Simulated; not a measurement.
**KRb2CrF6: a trial structure relaxed**

Where does KRb2CrF6 go from the start given, structure reported for this formula (Fm-3m, No. 225)?

Computed with an electronic-structure code (DFT r2SCAN, scalar-relativistic, plane waves, PAW, unless a step's input says otherwise).

## (1) The structure to begin with

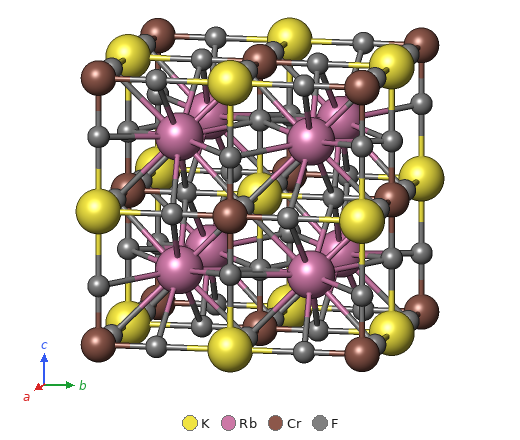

The starting structure, seen slightly off an axis (potassium yellow, rubidium pink, chromium brown, fluorine grey). Atoms on the faces are drawn again on the opposite ones. The cell drawn here is the conventional one.

Structure file:

```
CELL_PARAMETERS angstrom
0.00000 4.40850 4.40850
4.40850 0.00000 4.40850
4.40850 4.40850 0.00000
ATOMIC_POSITIONS crystal
K 0.50000 0.50000 0.50000
Rb 0.25000 0.25000 0.25000
Rb 0.75000 0.75000 0.75000
Cr 0.00000 0.00000 0.00000
F 0.78000 0.22000 0.22000
F 0.22000 0.78000 0.22000
F 0.22000 0.78000 0.78000
F 0.78000 0.22000 0.78000
F 0.22000 0.22000 0.78000
F 0.78000 0.78000 0.22000
```

## (2) A first look at the start

File input.yaml:

```yaml
crystal:
  lattice:
    - [0.0, 4.4085, 4.4085]
    - [4.4085, 0.0, 4.4085]
    - [4.4085, 4.4085, 0.0]
  atoms:
    - { symbol: K, position: [0.5, 0.5, 0.5] }
    - { symbol: Rb, position: [0.25, 0.25, 0.25] }
    - { symbol: Rb, position: [0.75, 0.75, 0.75] }
    - { symbol: Cr, position: [0.0, 0.0, 0.0], spin: 3.0 }
    - { symbol: F, position: [0.78, 0.22, 0.22] }
    - { symbol: F, position: [0.22, 0.78, 0.22] }
    - { symbol: F, position: [0.22, 0.78, 0.78] }
    - { symbol: F, position: [0.78, 0.22, 0.78] }
    - { symbol: F, position: [0.22, 0.22, 0.78] }
    - { symbol: F, position: [0.78, 0.78, 0.22] }
basis:
  ecutwfc: 500
kpoints:
  mp_grid: { grid: [4, 4, 4] }
hamiltonian:
  xc: r2scan
scf:
  occupations: { method: gaussian, width: 0.1 }
  lower_state_search: "off"
output:
  forces: true
  stress: true
  eigenvalues: true
  populations: true
magnetization:
  spin_polarized: true
```

Run with:

```console
$ dft run input.yaml --threads 1 --pin off --max-ram 2560MiB --backend cpu --events-out ev --progress --plain --runs-dir out
```

What it wrote, cut to the lines that bear on the results:

```text
[...]
this state was not tested for a lower state beside it, because the mixer in use, unlike msr1, does not test its closes by its own steps (another_mixer; see scf.mixing.algorithm and scf.lower_state_search)
SCF converged after 14 iterations
Magnetization: 3.0000 μB (43.0000 up, 40.0000 down)
Absolute magnetization: 3.1488 μB (∫|ρ↑−ρ↓|, with the PAW one-centre terms)
Spin contamination: 0.0099 ħ² per cell (⟨S²⟩ above its minimum at these occupations)
[...]
Free energy (F): -16353.738210 eV
[...]
E sigma→0 (E₀):  -16353.738210 eV
Fermi energy:    5.866824 eV
[...]
--- Forces (eV/Å), atoms counted from 1 ---
  atom   1  K      0.00000000    -0.00000000    -0.00000000
  atom   2  Rb    -0.00000000     0.00000000     0.00000000
  atom   3  Rb     0.00000000     0.00000000    -0.00000000
  atom   4  Cr     0.00000000     0.00000000    -0.00000000
  atom   5  F     -0.57634231     0.00000000     0.00000000
  atom   6  F     -0.00000000    -0.57634231     0.00000000
  atom   7  F      0.57634231     0.00000000     0.00000000
  atom   8  F     -0.00000000     0.57634231     0.00000000
[...]
--- Stress (GPa, compression-positive) ---
       -1.343232       0.000000       0.000000
       -0.000000      -1.343232       0.000000
        0.000000       0.000000      -1.343232
  P = ⅓ Tr σ = -1.3432 GPa (-13.432 kbar)
--- Band table (eV; the first three rows and the last of 16) ---
[...]
--- Löwdin populations: 10 sites ---
  site symbol       q [e]    m [muB]
     0      K      8.1714    -0.0003
     1     Rb      8.1108     0.0099
     2     Rb      8.1108     0.0099
     3     Cr     12.3879     2.7452
     4      F      7.6441     0.0236
     5      F      7.6441     0.0236
     6      F      7.6441     0.0236
     7      F      7.6441     0.0236
     8      F      7.6441     0.0236
     9      F      7.6441     0.0236
  spilling = 0.004273 (of n_electrons = 83.000000)
```

Wall time 43 s (1 thread of Arm Neoverse V1, shared host); peak memory 1 GiB.

By site:

| atom | moment in the atom's sphere (μB) | Löwdin electrons |
| --- | --- | --- |
| K1 | 0.00 | 8.17 |
| Rb2 | 0.00 | 8.11 |
| Rb3 | 0.00 | 8.11 |
| Cr4 | 2.43 | 12.39 |
| F5 | 0.02 | 7.64 |
| F6 | 0.02 | 7.64 |
| F7 | 0.02 | 7.64 |
| F8 | 0.02 | 7.64 |
| F9 | 0.02 | 7.64 |
| F10 | 0.02 | 7.64 |

The Löwdin counts miss 0.35 of the 83 electrons, which the atomic orbitals do not span, so they are no charges.

The probe gives pressure -1.3 GPa, largest force 0.58 eV/Å, gap on this mesh 3.63 eV. Stress or forces are large, so a loose relaxation on a coarse mesh comes first.

## (3) Coarse relaxation

Edit input.yaml of step 2 so:

```diff
@@ -9,3 +9,3 @@
     - { symbol: Rb, position: [0.75, 0.75, 0.75] }
-    - { symbol: Cr, position: [0.0, 0.0, 0.0], spin: 3.0 }
+    - { symbol: Cr, position: [0.0, 0.0, 0.0], spin: 2.67 }
     - { symbol: F, position: [0.78, 0.22, 0.22] }
@@ -32 +32,6 @@
   spin_polarized: true
+relax:
+  adjacent_minimum: "off"
+  f_tol: 0.04
+  max_steps: 70
+  cell: { stress_tol: 0.4 }
```

Run with:

```console
$ dft run input.yaml --threads 1 --pin off --max-ram 2560MiB --backend cpu --events-out ev --progress --plain --runs-dir out
```

What it wrote:

```text
Warning: RAYON_NUM_THREADS=1 ignored (pool sized by the plan → 1); use --threads N
Engine: dft, aarch64-unknown-linux-gnu
Pseudopotentials: kind: paw
Pseudopotential: K, paw, valence charge 9, recommended cutoff 500 eV (meta_gga), K.paw
Pseudopotential: Rb, paw, valence charge 9, recommended cutoff 500 eV (meta_gga), Rb.paw
Pseudopotential: Cr, paw, valence charge 14, recommended cutoff 500 eV (meta_gga), Cr.paw
Pseudopotential: F, paw, valence charge 7, recommended cutoff 500 eV (meta_gga), F.paw
Functional definition: r2SCAN
  parameter k0 = 0.174
  parameter k1 = 0.065
  parameter a1 = 4.9479
  exchange = r2scan_x(k0 = k0, k1 = k1, a1 = a1)
  correlation = r2scan_c
Crystal: 10 atoms, lattice volume = 171.357 Å³
Basis set: ecut = 500 eV, 4285 PW (Γ), exchange–correlation on 192×192×192 points (64 copies of the dense FFT grid, shifted against one another)
Bands: 53, of which v1, the nominal top of the filled ones, is band 42 counted from 1 (41 counted from 0)
Symmetry: 48 space group operations
Space group: Fm-3m (ITA 225), of the structure as read, at distance tolerance 5.6e-5 Å
Magnetic group: BNS 225.116 (UNI 1618), of the structure as read, at distance tolerance 5.6e-5 Å
k-points: 8 of 64
Non-local potential: K, projectors of the file, l = 0: 3, l = 1: 2, l = 2: 2
Non-local potential: Rb, projectors of the file, l = 0: 3, l = 1: 2, l = 2: 2
Non-local potential: Cr, projectors of the file, l = 0: 3, l = 1: 2, l = 2: 3, l = 3: 1
Non-local potential: F, projectors of the file, l = 0: 2, l = 1: 2, l = 2: 1
PAW form: soft (Blöchl's): semilocal exchange-correlation on the pseudo side does not see the compensation charge
PAW frozen core: K, regenerated for the run's functional (the file was generated under x = pbe(κ = 0.804, μ = 0.2195149727645171), c = pbe(β = 0.06672455060314922))
PAW frozen core: Rb, regenerated for the run's functional (the file was generated under x = pbe(κ = 0.804, μ = 0.2195149727645171), c = pbe(β = 0.06672455060314922))
PAW frozen core: Cr, regenerated for the run's functional (the file was generated under x = pbe(κ = 0.804, μ = 0.2195149727645171), c = pbe(β = 0.06672455060314922))
PAW frozen core: F, regenerated for the run's functional (the file was generated under x = pbe(κ = 0.804, μ = 0.2195149727645171), c = pbe(β = 0.06672455060314922))
PAW one-centre angular grid: K, 302 points (default); XC on 160 Gauss nodes
PAW one-centre angular grid: Rb, 302 points (default); XC on 160 Gauss nodes
PAW one-centre angular grid: Cr, 590 points (default); XC on 160 Gauss nodes
PAW one-centre angular grid: F, 302 points (default); XC on 160 Gauss nodes
Initial density: superposition of atomic densities (chi_scale 0.1, normalization cell, long waves kept (reshape's long-wave potential 0.02 eV rms))
Starting moments: Σ|m| = 2.67 μB on 1 of 10 sites
Initial wavefunctions: pseudopotential atomic-orbital guess
Functional: x = r2scan, c = r2scan; τ floored in thin density (d = 2e-4 eV/Å³)
SCF iter   1: F=-16337.366208 eV  HF=-16359.588744 eV  |F-HF|=2.22e1  |Δ(HF+E_count)|=         —  Δρ=7.32e-2 (↑7.32e-2 ↓6.41e-2)  dr2=2.62e1  dr2_τ=1.38e-1  dr2_m=3.84e-1  M=3.000 μB ∫|m|=3.352 μB  β_m=1.00  ethr=3.10e-3  ⟨swp⟩=9.1  Hψ=3848  notcnv=0  defer=5
preconditioner: auto → Resta (q_TF=auto, 2.418 Å⁻¹)  ε∞=3.7  [insulator: Δε(μ)=1.707 eV  Ē_g=14.303 eV  σ=0.100 eV  W_gap=1.00  n_scr=50 (ndim 8)  ℏωp=23.6 eV  f_vac=0.000  D(μ)=0.00/eV (n_scr^D=0)  ε∞_Penn≈3.7]
spin=Collinear: Resta preconditioning applied to the charge; magnetization (m = ρ↑ − ρ↓) channel mixes plain (no charge-response kernel on spin).
SCF iter   2: F=-16351.426770 eV  HF=-16354.633915 eV  |F-HF|=3.21e0  |Δ(HF+E_count)|=    4.95e0  Δρ=2.29e-2 (↑2.29e-2 ↓2.12e-2)  dr2=5.21e0  dr2_τ=9.14e-2  dr2_m=3.35e-2  M=3.000 μB ∫|m|=3.200 μB  β_m=1.00  ethr=3.10e-3  ⟨swp⟩=3.7  Hψ=1923  notcnv=0  defer=86  κ⁻¹=1.0e0(r=1)
SCF iter   3: F=-16352.913735 eV  HF=-16354.019906 eV  |F-HF|=1.11e0  |Δ(HF+E_count)|=   6.14e-1  Δρ=1.29e-2 (↑1.29e-2 ↓1.24e-2)  dr2=2.14e0  dr2_τ=1.19e-2  dr2_m=2.01e-3  M=3.000 μB ∫|m|=3.177 μB  β_m=1.00  ethr=3.10e-3  ⟨swp⟩=3.6  Hψ=1513  notcnv=0  defer=91  κ⁻¹=3.7e-2(r=2)
SCF iter   4: F=-16353.671407 eV  HF=-16353.596626 eV  |F-HF|=7.48e-2  |Δ(HF+E_count)|=   4.23e-1  Δρ=6.45e-3 (↑6.45e-3 ↓5.84e-3)  dr2=2.52e-1  dr2_τ=8.49e-3  dr2_m=9.08e-4  M=3.000 μB ∫|m|=3.178 μB  β_m=1.00  ethr=2.58e-3  ⟨swp⟩=4.2  Hψ=1714  notcnv=0  defer=89  κ⁻¹=1.8e-3(r=3)
SCF iter   5: F=-16353.730536 eV  HF=-16353.633136 eV  |F-HF|=9.74e-2  |Δ(HF+E_count)|=   3.65e-2  Δρ=3.07e-3 (↑3.03e-3 ↓3.07e-3)  dr2=3.92e-2  dr2_τ=1.74e-3  dr2_m=1.34e-4  M=3.000 μB ∫|m|=3.170 μB  β_m=0.30  ethr=3.04e-4  ⟨swp⟩=2.7  Hψ=1759  notcnv=0  defer=95  κ⁻¹=1.1e-4(r=4)
SCF iter   6: F=-16353.731739 eV  HF=-16353.693256 eV  |F-HF|=3.85e-2  |Δ(HF+E_count)|=   6.01e-2  Δρ=1.28e-3 (↑1.28e-3 ↓9.43e-4)  dr2=6.83e-3  dr2_τ=2.18e-4  dr2_m=3.55e-4  M=3.000 μB ∫|m|=3.162 μB  β_m=0.30  ethr=4.72e-5  ⟨swp⟩=2.3  Hψ=1627  notcnv=0  defer=93  κ⁻¹=1.2e-5(r=5)
SCF iter   7: F=-16353.737001 eV  HF=-16353.714762 eV  |F-HF|=2.22e-2  |Δ(HF+E_count)|=   2.15e-2  Δρ=4.82e-4 (↑4.82e-4 ↓4.48e-4)  dr2=4.75e-4  dr2_τ=4.35e-5  dr2_m=1.39e-4  M=3.000 μB ∫|m|=3.159 μB  β_m=0.30  ethr=8.23e-6  ⟨swp⟩=2.0  Hψ=1532  notcnv=0  defer=93  κ⁻¹=3.9e-6(r=6)
SCF iter   8: F=-16353.737643 eV  HF=-16353.726576 eV  |F-HF|=1.11e-2  |Δ(HF+E_count)|=   1.18e-2  Δρ=3.38e-4 (↑2.44e-4 ↓3.38e-4)  dr2=7.37e-5  dr2_τ=7.57e-6  dr2_m=1.08e-4  M=3.000 μB ∫|m|=3.155 μB  β_m=1.20  ethr=5.72e-7  ⟨swp⟩=2.0  Hψ=1483  notcnv=0  defer=93
Mixer restart at iter 8: flushing history
spin-set hold released at iteration 8 (site moments contracting): the magnetisation degrees of freedom join the quasi-Newton model from the next iteration; the mixer history was flushed
SCF iter   9: F=-16353.737863 eV  HF=-16353.732296 eV  |F-HF|=5.57e-3  |Δ(HF+E_count)|=   5.72e-3  Δρ=1.22e-4 (↑1.22e-4 ↓8.63e-5)  dr2=3.58e-5  dr2_τ=1.66e-6  dr2_m=5.70e-6  M=3.000 μB ∫|m|=3.151 μB  β_m=1.20  ethr=8.87e-8  ⟨swp⟩=2.0  Hψ=1435  notcnv=0  defer=93  κ⁻¹=1.0e0(r=1)
SCF iter  10: F=-16353.738034 eV  HF=-16353.735355 eV  |F-HF|=2.68e-3  |Δ(HF+E_count)|=   3.06e-3  Δρ=1.00e-4 (↑1.00e-4 ↓6.01e-5)  dr2=3.05e-5  dr2_τ=6.88e-7  dr2_m=2.50e-6  M=3.000 μB ∫|m|=3.148 μB  β_m=1.20  ethr=4.31e-8  ⟨swp⟩=2.0  Hψ=1419  notcnv=0  defer=93  κ⁻¹=2.0e-2(r=2)
SCF iter  11: F=-16353.738174 eV  HF=-16353.737720 eV  |F-HF|=4.53e-4  |Δ(HF+E_count)|=   2.37e-3  Δρ=5.67e-5 (↑5.67e-5 ↓3.90e-5)  dr2=1.46e-5  dr2_τ=3.24e-7  dr2_m=4.18e-7  M=3.000 μB ∫|m|=3.145 μB  β_m=1.20  ethr=3.68e-8  ⟨swp⟩=2.0  Hψ=1425  notcnv=0  defer=93  κ⁻¹=1.2e-2(r=3)
SCF iter  12: F=-16353.738209 eV  HF=-16353.738197 eV  |F-HF|=1.19e-5  |Δ(HF+E_count)|=   4.76e-4  Δρ=2.42e-5 (↑1.96e-5 ↓2.42e-5)  dr2=2.48e-6  dr2_τ=1.03e-7  dr2_m=8.16e-8  M=3.000 μB ∫|m|=3.142 μB  β_m=1.20  ethr=1.76e-8  ⟨swp⟩=2.1  Hψ=1442  notcnv=0  defer=91  κ⁻¹=3.4e-3(r=4)
SCF iter  13: F=-16353.738210 eV  HF=-16353.738209 eV  |F-HF|=7.31e-7  |Δ(HF+E_count)|=   1.25e-5  Δρ=6.52e-6 (↑6.52e-6 ↓6.20e-6)  dr2=1.84e-7  dr2_τ=8.29e-9  dr2_m=9.52e-9  M=3.000 μB ∫|m|=3.142 μB  β_m=1.20  ethr=2.99e-9  ⟨swp⟩=2.0  Hψ=1482  notcnv=0  defer=91  κ⁻¹=1.3e-3(r=5)
SCF iter  14: F=-16353.738210 eV  HF=-16353.738210 eV  |F-HF|=3.47e-7  |Δ(HF+E_count)|=   4.40e-7  Δρ=4.27e-6 (↑4.27e-6 ↓3.85e-6)  dr2=6.84e-8  dr2_τ=1.72e-9  dr2_m=3.97e-10  M=3.000 μB ∫|m|=3.142 μB  β_m=1.20  ethr=1.20e-10  ⟨swp⟩=12.9  Hψ=4268  notcnv=0  κ⁻¹=1.3e-4(r=6)
SCF iter  15: F=-16353.738210 eV  HF=-16353.738210 eV  |F-HF|=4.27e-7  |Δ(HF+E_count)|=   8.27e-8  Δρ=2.06e-6 (↑2.06e-6 ↓1.76e-6)  dr2=1.90e-8  dr2_τ=3.54e-10  dr2_m=1.37e-10  M=3.000 μB ∫|m|=3.142 μB  β_m=1.20  ethr=8.24e-11  ⟨swp⟩=3.4  Hψ=2270  notcnv=0  κ⁻¹=4.2e-5(r=7)
SCF iter  16: F=-16353.738210 eV  HF=-16353.738210 eV  |F-HF|=6.31e-8  |Δ(HF+E_count)|=   3.85e-7  Δρ=6.92e-7 (↑6.14e-7 ↓6.92e-7)  dr2=1.70e-9  dr2_τ=6.83e-11  dr2_m=8.29e-11  M=3.000 μB ∫|m|=3.142 μB  ethr=2.29e-11  ⟨swp⟩=3.0  Hψ=2180  notcnv=0
SCF 1 converged in 16 iterations: F = -16353.738210 eV  dr2 = 1.70e-9
relax step   1: F+E_penalty+E_count = -16353.73821011 eV  Δ(F+E_penalty+E_count) = +0.000e0 eV  max|allowed force component| = 5.764e-1 eV/Å  Δτ_max = 0.0000 Å  P = -1.343 GPa  Ω = 171.357 Å³  (16 SCF iters, dr2 threshold 1.00e-7 eV, accepted)
[... 16 lines left out ...]
relax step   2: F+E_penalty+E_count = -16353.78143800 eV  Δ(F+E_penalty+E_count) = -4.323e-2 eV  max|allowed force component| = 1.669e-1 eV/Å  Δτ_max = 0.0233 Å  P = -0.780 GPa  Ω = 172.592 Å³  energy of the carried Pulay correction = -7.244e-4 eV  (7 SCF iters, dr2 threshold 1.00e-6 eV, accepted)
[... 12 lines left out ...]
relax step   3: F+E_penalty+E_count = -16353.78851357 eV  Δ(F+E_penalty+E_count) = -7.076e-3 eV  max|allowed force component| = 8.300e-3 eV/Å  Δτ_max = 0.0050 Å  P = -0.033 GPa  Ω = 171.101 Å³  energy of the carried Pulay correction = +1.512e-4 eV  (7 SCF iters, dr2 threshold 1.00e-6 eV, accepted)
[... 9 lines left out ...]
relax step   4: F+E_penalty+E_count = -16353.78823279 eV  Δ(F+E_penalty+E_count) = +2.808e-4 eV  max|allowed force component| = 8.116e-3 eV/Å  Δτ_max = 0.0000 Å  P = -0.032 GPa  Ω = 171.101 Å³  stress off target by 3.19e-2 GPa  SCF on the basis re-selected at this cell (its energy is not comparable with the rows above)  (4 SCF iters)
basis re-selected at this cell: Δ(F+E_penalty+E_count) = +2.808e-4 eV, ΔP = +0.002 GPa vs the last step (what re-selecting the basis moved, of the pressure what is left beyond the Pulay correction that the steps carried, after the strain that the cell walked since its last selection, with what the two solves' SCF thresholds leave and, on support functions, any second-order correction that the steps lacked; it is no measure of the basis error at this ecutwfc). This SCF's stress stands 3.19e-2 GPa from its target on what of the cell is left free (relax.cell.stress_tol is 4.00e-1 GPa) and its largest allowed force component is 8.12e-3 eV/Å (relax.f_tol is 4.00e-2 eV/Å): within both
SCF converged after 4 iterations
Stability not checked: this state was not tested for a lower state beside it, because the mixer in use, unlike msr1, does not test its closes by its own steps (another_mixer; see scf.mixing.algorithm and scf.lower_state_search)
Magnetization: 3.0000 μB (43.0000 up, 40.0000 down)
Absolute magnetization: 3.1363 μB (∫|ρ↑−ρ↓|, with the PAW one-centre terms)
Spin contamination: 0.0088 ħ² per cell (⟨S²⟩ above its minimum at these occupations)
Per-site moments (μB) at R_I (Å): [(-0.0010588128071979995, 1.029496524023559), (0.00025697518041456626, 1.2908927098349747), (0.0002569751804144792, 1.290892709834974), (2.3936395316189705, 0.7881043348309265), (0.017399924131030586, 0.7881043348309267), (0.017399924131030656, 0.7881043348309267), (0.01739992413103061, 0.7881043348309265), (0.017399924131030652, 0.7881043348309265), (0.017399924131030736, 0.7881043348309265), (0.017399924131030645, 0.7881043348309265)]
Free energy (F): -16353.788233 eV
Harris-Foulkes:  -16353.788233 eV  (|F-HF|=6.73e-11)
Internal energy: -16353.788233 eV  (E = F + TS)
E sigma→0 (E₀):  -16353.788233 eV
Fermi energy:    6.261241 eV
--- Per-component energies (eV) ---
  E_band       = -825.789457
  E_kinetic    = 2231.971874
  E_local      = -8116.254755  (includes V_loc(G=0)·N_el)
  E_nonlocal   = 874.144493
  E_hartree    = 3121.477512
  E_xc         = -999.074681
  E_vxc        = -1389.165278  (∫ρ·V_xc dr)
  E_paw        = -8478.377348  (= ΣΔE_a)
  E_vpaw       = -761.376443  (= ΣTr[D̂ρ^β])
  E_aug_tail   = 0.006744  (compensation charges beyond the density's cutoff)
  E_vtau       = 91.927003  (kinetic-family band-sum trace: ∫τ·v_τ [+ j·A + Jᵃ·Aᵃ] dr)
  E_ewald      = -4986.731356
  E_core_change = -0.950716  (= ΣΔE_core)
  E_smearing   = -0.000000  (= −TS)
  E_closure    = 0.000000  (closes the sum)
  Σ components = -16353.788233   (vs F -16353.788233, Δ=0.00e0)
--- Forces (eV/Å), atoms counted from 1 ---
  atom   1  K      0.00000000    -0.00000000    -0.00000000
  atom   2  Rb     0.00000000     0.00000000     0.00000000
  atom   3  Rb    -0.00000000    -0.00000000    -0.00000000
  atom   4  Cr     0.00000000    -0.00000000     0.00000000
  atom   5  F      0.00811578     0.00000000     0.00000000
  atom   6  F     -0.00000000     0.00811578     0.00000000
  atom   7  F     -0.00811578    -0.00000000    -0.00000000
  atom   8  F     -0.00000000    -0.00811578    -0.00000000
  atom   9  F     -0.00000000     0.00000000     0.00811578
  atom  10  F      0.00000000    -0.00000000    -0.00811578
  max |Σ_I F_I| component: 1.19e-17 eV/Å
--- Stress (GPa, compression-positive) ---
       -0.031899      -0.000000      -0.000000
       -0.000000      -0.031899      -0.000000
       -0.000000      -0.000000      -0.031899
  P = ⅓ Tr σ = -0.0319 GPa (-0.319 kbar)
--- Band table (eV; the first three rows and the last of 16) ---
  k-point 0 ↑: bands = ["-70.6530", "-40.8721", "-40.8721", "-40.8721", "-24.7296", "-22.0260", "-21.9794", "-19.4610", "-19.1128", "-19.1128", "-19.0959", "-19.0959", "-19.0959", "-7.5515", "-7.5515", "-7.5515", "-5.7194", "-5.7194", "-5.7194", "-5.5085", "-5.5085", "-5.5085", "-1.1803", "-0.7411", "-0.7411", "-0.5018", "-0.5018", "-0.5018", "-0.0001", "-0.0001", "-0.0001", "0.8756", "0.8756", "0.8756", "1.1239", "1.1239", "1.1239", "1.4109", "1.4109", "1.4109", "4.3030", "4.3030", "4.3030", "8.2502", "8.2502", "9.0997", "11.4295", "11.4295", "12.3341", "12.3341", "12.3341", "13.0001", "13.0001"]
[... 3 lines left out ...]
--- Relaxed structure (3 steps of the walk, 3 accepted, 1 SCFs on fresh bases) ---
  F+E_penalty+E_count = -16353.78823279 eV   max|allowed force component| = 8.116e-3 eV/Å   (the final SCF, on the basis selected at the relaxed cell)
  cell:  # Å, volume = 171.1015 Å³
    - [2.5476860164477963e-35, 4.40630511237451, 4.40630511237451]
    - [4.40630511237451, 2.0381488131582358e-34, 4.40630511237451]
    - [4.40630511237451, 4.40630511237451, 1.2738430082238973e-34]
  atoms:
    - { symbol: K, position: [0.5, 0.5, 0.5] }
    - { symbol: Rb, position: [0.25, 0.25, 0.25] }
    - { symbol: Rb, position: [0.7500000000000001, 0.7500000000000001, 0.7500000000000001] }
    - { symbol: Cr, position: [-1.2788593165304837e-19, -8.853641422134052e-20, 1.278859316530481e-19] }
    - { symbol: F, position: [0.7832020349815368, 0.21679796501846316, 0.21679796501846316] }
    - { symbol: F, position: [0.21679796501846316, 0.7832020349815368, 0.21679796501846316] }
    - { symbol: F, position: [0.21679796501846305, 0.783202034981537, 0.783202034981537] }
    - { symbol: F, position: [0.783202034981537, 0.21679796501846305, 0.783202034981537] }
    - { symbol: F, position: [0.21679796501846313, 0.21679796501846313, 0.7832020349815368] }
    - { symbol: F, position: [0.783202034981537, 0.783202034981537, 0.21679796501846305] }
--- Löwdin populations: 10 sites ---
  site symbol       q [e]    m [muB]
     0      K      8.1723    -0.0002
     1     Rb      8.1111     0.0107
     2     Rb      8.1111     0.0107
     3     Cr     12.4010     2.7239
     4      F      7.6419     0.0267
     5      F      7.6419     0.0267
     6      F      7.6419     0.0267
     7      F      7.6419     0.0267
     8      F      7.6419     0.0267
     9      F      7.6419     0.0267
  spilling = 0.004251 (of n_electrons = 83.000000)
```

Run time: 2.1 min. Hardware: 1 thread of Arm Neoverse V1, shared host; peak memory 1 GiB.

Relaxation path:

```csv
step,energy from step 1 (eV/cell),largest force component (eV/Å),pressure (GPa),volume (Å³)
1,0.0000,0.5764,-1.34,171.36
2,-0.0432,0.1669,-0.78,172.59
3,-0.0503,0.0083,-0.03,171.10
4,-0.0500,0.0081,-0.03,171.10
```

Step 1 is the start. Step 4 repeats the geometry before it on a plane-wave basis chosen anew for that cell, so its energy need not be comparable with the rows above.

Lengths and angles in the start's conventional setting:

|  | before | after | change |
| --- | --- | --- | --- |
| a (Å) | 8.817 | 8.813 | 0.0 % |
| b (Å) | 8.817 | 8.813 | 0.0 % |
| c (Å) | 8.817 | 8.813 | 0.0 % |
| volume (Å³/atom) | 17.14 | 17.11 | -0.1 % |
| shortest distance (Å) | 1.940 | 1.911 | -1.5 % |
| space group (0.01 Å) | Fm-3m | Fm-3m | same |

Forces and stress were held to the start's 48 operations: a distortion of lower symmetry was not tested.

Site by site:

| atom | moment in the atom's sphere (μB) | Löwdin electrons |
| --- | --- | --- |
| K1 | 0.00 | 8.17 |
| Rb2 | 0.00 | 8.11 |
| Rb3 | 0.00 | 8.11 |
| Cr4 | 2.39 | 12.40 |
| F5 | 0.02 | 7.64 |
| F6 | 0.02 | 7.64 |
| F7 | 0.02 | 7.64 |
| F8 | 0.02 | 7.64 |
| F9 | 0.02 | 7.64 |
| F10 | 0.02 | 7.64 |

The Löwdin counts miss 0.35 of the 83 electrons, which the atomic orbitals do not span, so they are no charges.

[end of part 1 of 2]
